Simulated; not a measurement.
# Na vacancy in Na₂CrO₄: how the atoms around it move

A Na vacancy in Na₂CrO₄, a crystal with space group Cmcm: charge state +1, in a supercell of 55 atoms whose total spin moment was set to 2 μB. The atoms were relaxed with PBEsol.

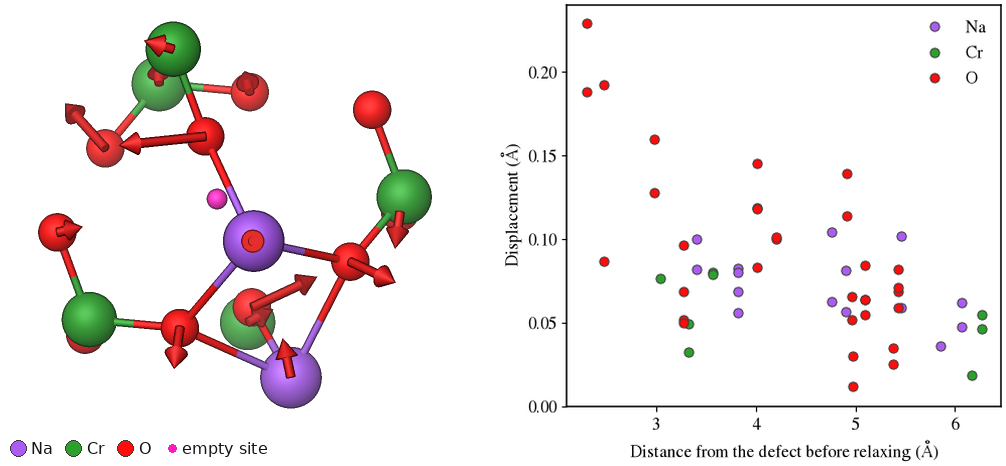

Left: the surroundings of the defect before relaxing, with arrows 7 times as long as the displacements. Right: how far each atom moves.

The nearest neighbours of the empty site are four O. Their distance from it grows from 2.39 to 2.48 Å on average. Most of their motion is sideways. The largest displacement is 0.23 Å; beyond 4.6 Å, half the shortest distance between a defect and its periodic image, no atom moves by more than 0.14 Å.

Run time: 6.4 min on 4 threads of Arm Neoverse V2, shared host (relaxation of atoms, PBEsol, spin-polarised, Na15Cr8O32, 55 atoms, charge +1, k-mesh 1×1×1, cutoff 420 eV).
